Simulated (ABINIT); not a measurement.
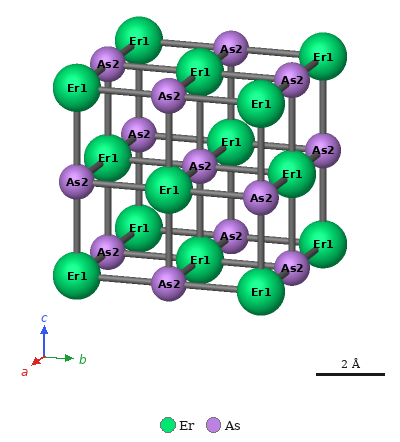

Figure 1. The input geometry (ball-and-stick view of the cell 4 times as large as that of the calculation, set on its symmetry axes, seen slightly off an axis; atoms are numbered from 1 in the order of the input). An atom can appear more than once, as a periodic image. Near neighbours in the periodic cell (some may lie outside the picture): Er has 6 As at 2.87 Å; As has 6 Er at 2.87 Å.

Phonon calculation, with input and output: ErAs (part 1 of 4)

ErAs (Fm-3m, 2 atoms in the cell), computed with Kohn-Sham DFT of a periodic cell, LDA, JTH PAW LDA v2.0, spin-polarised (ABINIT 10.8.3).

The structure derives from an entry of the Crystallography Open Database.

**The program's output**
```
.Version 10.8.3 of ABINIT
 DATASET    1 : space group Fm -3 m (#225); Bravais cF (face-center cubic)
================================================================================
 Values of the parameters that define the memory need for DATASET  1.
     intxc =       0    ionmov =       0      iscf =      17    lmnmax =      32
     lnmax =       8     mgfft =      30  mpssoang =       4    mqgrid =    3001
     natom =       2  nloc_mem =       2    nspden =       2   nspinor =       1
    nsppol =       2      nsym =      48    n1xccc =       1    ntypat =       2
    occopt =       3   xclevel =       1
       mpw =         899          nfft =       27000          nkpt =          10
 PAW method is used; the additional fine FFT grid is defined by:
   mgfftf=        40    nfftf =     64000
================================================================================
================================================================================

 DATASET    2 : space group Fm -3 m (#225); Bravais cF (face-center cubic)
================================================================================
 Values of the parameters that define the memory need for DATASET  2 (RF).
     intxc =       0      iscf =       7    lmnmax =      32     lnmax =       8
     mgfft =      30  mpssoang =       4    mqgrid =    3001     natom =       2
  nloc_mem =       2    nspden =       2   nspinor =       1    nsppol =       2
      nsym =      48    n1xccc =       1    ntypat =       2    occopt =       3
   xclevel =       1
      nfft =       27000          nkpt =         128
================================================================================
================================================================================

--------------------------------------------------------------------------------
------------- Echo of variables that govern the present computation ------------
--------------------------------------------------------------------------------
 -outvars: echo values of preprocessed input variables --------
            acell      7.6593171177E+00  7.6593171177E+00  7.6593171177E+00 Bohr
              amu      1.67260000E+02  7.49215900E+01
             ecut      1.50000000E+01 Hartree
           getwfk1          0
           getwfk2          1
             iscf1         17
             iscf2          7
              ixc           7
           jdtset        1    2
                       outvar_i_n : Printing only first  50 k-points.
           kptopt1          1
           kptopt2          2
         kptrlatt        4   -4    4     -4    4    4     -4   -4    4
          kptrlen      4.33276406E+01
            natom           2
            nband1         31
            nband2         31
           nbdbuf1          4
           nbdbuf2          2
           ndtset           2
            ngfft          30      30      30
          ngfftdg          40      40      40
             nkpt1         10
             nkpt2        128
            nline1          6
            nline2          4
             nqpt1          0
             nqpt2          1
           nspden           2
           nsppol           2
            nstep          80
             nsym          48
           ntypat           2
                       prtocc : prtvol=0, do not print more k-points.
                       1.000000  1.000000  1.000000  1.000000  1.000000  1.000000
                       1.000000  1.000000  1.000000  1.000000  1.000000  1.000000
                       1.000000  1.000000  1.000000  1.000000  1.000000  1.000000
                       1.000000  0.000000  0.000000  0.000000  0.000000  0.000000
                       0.000000  0.000000  0.000000  0.000000  0.000000  0.000000
                       0.000000
                       1.000000  1.000000  1.000000  1.000000  1.000000  1.000000
                       1.000000  1.000000  1.000000  1.000000  1.000000  1.000000
                       1.000000  1.000000  1.000000  1.000000  1.000000  1.000000
                       1.000000  0.000000  0.000000  0.000000  0.000000  0.000000
                       0.000000  0.000000  0.000000  0.000000  0.000000  0.000000
                       0.000000
                       1.000000  1.000000  1.000000  1.000000  1.000000  1.000000
                       1.000000  1.000000  1.000000  1.000000  1.000000  1.000000
                       1.000000  1.000000  1.000000  1.000000  1.000000  1.000000
                       1.000000  0.000000  0.000000  0.000000  0.000000  0.000000
                       0.000000  0.000000  0.000000  0.000000  0.000000  0.000000
                       0.000000
                       1.000000  1.000000  1.000000  1.000000  1.000000  1.000000
                       1.000000  1.000000  1.000000  1.000000  1.000000  1.000000
                       1.000000  1.000000  1.000000  1.000000  1.000000  1.000000
                       1.000000  0.000000  0.000000  0.000000  0.000000  0.000000
                       0.000000  0.000000  0.000000  0.000000  0.000000  0.000000
                       0.000000
                       1.000000  1.000000  1.000000  1.000000  1.000000  1.000000
                       1.000000  1.000000  1.000000  1.000000  1.000000  1.000000
                       1.000000  1.000000  1.000000  1.000000  1.000000  1.000000
                       1.000000  0.000000  0.000000  0.000000  0.000000  0.000000
                       0.000000  0.000000  0.000000  0.000000  0.000000  0.000000
                       0.000000
                       1.000000  1.000000  1.000000  1.000000  1.000000  1.000000
                       1.000000  1.000000  1.000000  1.000000  1.000000  1.000000
                       1.000000  1.000000  1.000000  1.000000  1.000000  1.000000
                       1.000000  0.000000  0.000000  0.000000  0.000000  0.000000
                       0.000000  0.000000  0.000000  0.000000  0.000000  0.000000
                       0.000000
                       1.000000  1.000000  1.000000  1.000000  1.000000  1.000000
                       1.000000  1.000000  1.000000  1.000000  1.000000  1.000000
                       1.000000  1.000000  1.000000  1.000000  1.000000  1.000000
                       1.000000  0.000000  0.000000  0.000000  0.000000  0.000000
                       0.000000  0.000000  0.000000  0.000000  0.000000  0.000000
                       0.000000
                       1.000000  1.000000  1.000000  1.000000  1.000000  1.000000
                       1.000000  1.000000  1.000000  1.000000  1.000000  1.000000
                       1.000000  1.000000  1.000000  1.000000  1.000000  1.000000
                       1.000000  0.000000  0.000000  0.000000  0.000000  0.000000
                       0.000000  0.000000  0.000000  0.000000  0.000000  0.000000
                       0.000000
                       1.000000  1.000000  1.000000  1.000000  1.000000  1.000000
                       1.000000  1.000000  1.000000  1.000000  1.000000  1.000000
                       1.000000  1.000000  1.000000  1.000000  1.000000  1.000000
                       1.000000  0.000000  0.000000  0.000000  0.000000  0.000000
                       0.000000  0.000000  0.000000  0.000000  0.000000  0.000000
                       0.000000
                       1.000000  1.000000  1.000000  1.000000  1.000000  1.000000
                       1.000000  1.000000  1.000000  1.000000  1.000000  1.000000
                       1.000000  1.000000  1.000000  1.000000  1.000000  1.000000
                       1.000000  0.000000  0.000000  0.000000  0.000000  0.000000
                       0.000000  0.000000  0.000000  0.000000  0.000000  0.000000
                       0.000000
                       1.000000  1.000000  1.000000  1.000000  1.000000  1.000000
                       1.000000  1.000000  1.000000  1.000000  1.000000  1.000000
                       1.000000  1.000000  1.000000  1.000000  1.000000  1.000000
                       1.000000  0.000000  0.000000  0.000000  0.000000  0.000000
                       0.000000  0.000000  0.000000  0.000000  0.000000  0.000000
                       0.000000
                       1.000000  1.000000  1.000000  1.000000  1.000000  1.000000
                       1.000000  1.000000  1.000000  1.000000  1.000000  1.000000
                       1.000000  1.000000  1.000000  1.000000  1.000000  1.000000
                       1.000000  0.000000  0.000000  0.000000  0.000000  0.000000
                       0.000000  0.000000  0.000000  0.000000  0.000000  0.000000
                       0.000000
                       1.000000  1.000000  1.000000  1.000000  1.000000  1.000000
                       1.000000  1.000000  1.000000  1.000000  1.000000  1.000000
                       1.000000  1.000000  1.000000  1.000000  1.000000  1.000000
                       1.000000  0.000000  0.000000  0.000000  0.000000  0.000000
                       0.000000  0.000000  0.000000  0.000000  0.000000  0.000000
                       0.000000
                       1.000000  1.000000  1.000000  1.000000  1.000000  1.000000
                       1.000000  1.000000  1.000000  1.000000  1.000000  1.000000
                       1.000000  1.000000  1.000000  1.000000  1.000000  1.000000
                       1.000000  0.000000  0.000000  0.000000  0.000000  0.000000
                       0.000000  0.000000  0.000000  0.000000  0.000000  0.000000
                       0.000000
                       1.000000  1.000000  1.000000  1.000000  1.000000  1.000000
                       1.000000  1.000000  1.000000  1.000000  1.000000  1.000000
                       1.000000  1.000000  1.000000  1.000000  1.000000  1.000000
                       1.000000  0.000000  0.000000  0.000000  0.000000  0.000000
                       0.000000  0.000000  0.000000  0.000000  0.000000  0.000000
                       0.000000
                       1.000000  1.000000  1.000000  1.000000  1.000000  1.000000
                       1.000000  1.000000  1.000000  1.000000  1.000000  1.000000
                       1.000000  1.000000  1.000000  1.000000  1.000000  1.000000
                       1.000000  0.000000  0.000000  0.000000  0.000000  0.000000
                       0.000000  0.000000  0.000000  0.000000  0.000000  0.000000
                       0.000000
                       1.000000  1.000000  1.000000  1.000000  1.000000  1.000000
                       1.000000  1.000000  1.000000  1.000000  1.000000  1.000000
                       1.000000  1.000000  1.000000  1.000000  1.000000  1.000000
                       1.000000  0.000000  0.000000  0.000000  0.000000  0.000000
                       0.000000  0.000000  0.000000  0.000000  0.000000  0.000000
                       0.000000
                       1.000000  1.000000  1.000000  1.000000  1.000000  1.000000
                       1.000000  1.000000  1.000000  1.000000  1.000000  1.000000
                       1.000000  1.000000  1.000000  1.000000  1.000000  1.000000
                       1.000000  0.000000  0.000000  0.000000  0.000000  0.000000
                       0.000000  0.000000  0.000000  0.000000  0.000000  0.000000
                       0.000000
                       1.000000  1.000000  1.000000  1.000000  1.000000  1.000000
                       1.000000  1.000000  1.000000  1.000000  1.000000  1.000000
                       1.000000  1.000000  1.000000  1.000000  1.000000  1.000000
                       1.000000  0.000000  0.000000  0.000000  0.000000  0.000000
                       0.000000  0.000000  0.000000  0.000000  0.000000  0.000000
                       0.000000
                       1.000000  1.000000  1.000000  1.000000  1.000000  1.000000
                       1.000000  1.000000  1.000000  1.000000  1.000000  1.000000
                       1.000000  1.000000  1.000000  1.000000  1.000000  1.000000
                       1.000000  0.000000  0.000000  0.000000  0.000000  0.000000
                       0.000000  0.000000  0.000000  0.000000  0.000000  0.000000
                       0.000000
                       1.000000  1.000000  1.000000  1.000000  1.000000  1.000000
                       1.000000  1.000000  1.000000  1.000000  1.000000  1.000000
                       1.000000  1.000000  1.000000  1.000000  1.000000  1.000000
                       1.000000  0.000000  0.000000  0.000000  0.000000  0.000000
                       0.000000  0.000000  0.000000  0.000000  0.000000  0.000000
                       0.000000
                       1.000000  1.000000  1.000000  1.000000  1.000000  1.000000
                       1.000000  1.000000  1.000000  1.000000  1.000000  1.000000
                       1.000000  1.000000  1.000000  1.000000  1.000000  1.000000
                       1.000000  0.000000  0.000000  0.000000  0.000000  0.000000
                       0.000000  0.000000  0.000000  0.000000  0.000000  0.000000
                       0.000000
                       1.000000  1.000000  1.000000  1.000000  1.000000  1.000000
                       1.000000  1.000000  1.000000  1.000000  1.000000  1.000000
                       1.000000  1.000000  1.000000  1.000000  1.000000  1.000000
                       1.000000  0.000000  0.000000  0.000000  0.000000  0.000000
                       0.000000  0.000000  0.000000  0.000000  0.000000  0.000000
                       0.000000
                       1.000000  1.000000  1.000000  1.000000  1.000000  1.000000
                       1.000000  1.000000  1.000000  1.000000  1.000000  1.000000
                       1.000000  1.000000  1.000000  1.000000  1.000000  1.000000
                       1.000000  0.000000  0.000000  0.000000  0.000000  0.000000
                       0.000000  0.000000  0.000000  0.000000  0.000000  0.000000
                       0.000000
                       1.000000  1.000000  1.000000  1.000000  1.000000  1.000000
                       1.000000  1.000000  1.000000  1.000000  1.000000  1.000000
                       1.000000  1.000000  1.000000  1.000000  1.000000  1.000000
                       1.000000  0.000000  0.000000  0.000000  0.000000  0.000000
                       0.000000  0.000000  0.000000  0.000000  0.000000  0.000000
                       0.000000
                       1.000000  1.000000  1.000000  1.000000  1.000000  1.000000
                       1.000000  1.000000  1.000000  1.000000  1.000000  1.000000
                       1.000000  1.000000  1.000000  1.000000  1.000000  1.000000
                       1.000000  0.000000  0.000000  0.000000  0.000000  0.000000
                       0.000000  0.000000  0.000000  0.000000  0.000000  0.000000
                       0.000000
                       1.000000  1.000000  1.000000  1.000000  1.000000  1.000000
                       1.000000  1.000000  1.000000  1.000000  1.000000  1.000000
                       1.000000  1.000000  1.000000  1.000000  1.000000  1.000000
                       1.000000  0.000000  0.000000  0.000000  0.000000  0.000000
                       0.000000  0.000000  0.000000  0.000000  0.000000  0.000000
                       0.000000
                       1.000000  1.000000  1.000000  1.000000  1.000000  1.000000
                       1.000000  1.000000  1.000000  1.000000  1.000000  1.000000
                       1.000000  1.000000  1.000000  1.000000  1.000000  1.000000
                       1.000000  0.000000  0.000000  0.000000  0.000000  0.000000
                       0.000000  0.000000  0.000000  0.000000  0.000000  0.000000
                       0.000000
                       1.000000  1.000000  1.000000  1.000000  1.000000  1.000000
                       1.000000  1.000000  1.000000  1.000000  1.000000  1.000000
                       1.000000  1.000000  1.000000  1.000000  1.000000  1.000000
                       1.000000  0.000000  0.000000  0.000000  0.000000  0.000000
                       0.000000  0.000000  0.000000  0.000000  0.000000  0.000000
                       0.000000
                       1.000000  1.000000  1.000000  1.000000  1.000000  1.000000
                       1.000000  1.000000  1.000000  1.000000  1.000000  1.000000
                       1.000000  1.000000  1.000000  1.000000  1.000000  1.000000
                       1.000000  0.000000  0.000000  0.000000  0.000000  0.000000
                       0.000000  0.000000  0.000000  0.000000  0.000000  0.000000
                       0.000000
                       1.000000  1.000000  1.000000  1.000000  1.000000  1.000000
```

Timing: the LDA phonon run behind this needed 21 min (wall time) on one thread of Intel Xeon Platinum 8488C (Sapphire Rapids). The host was shared with other jobs.
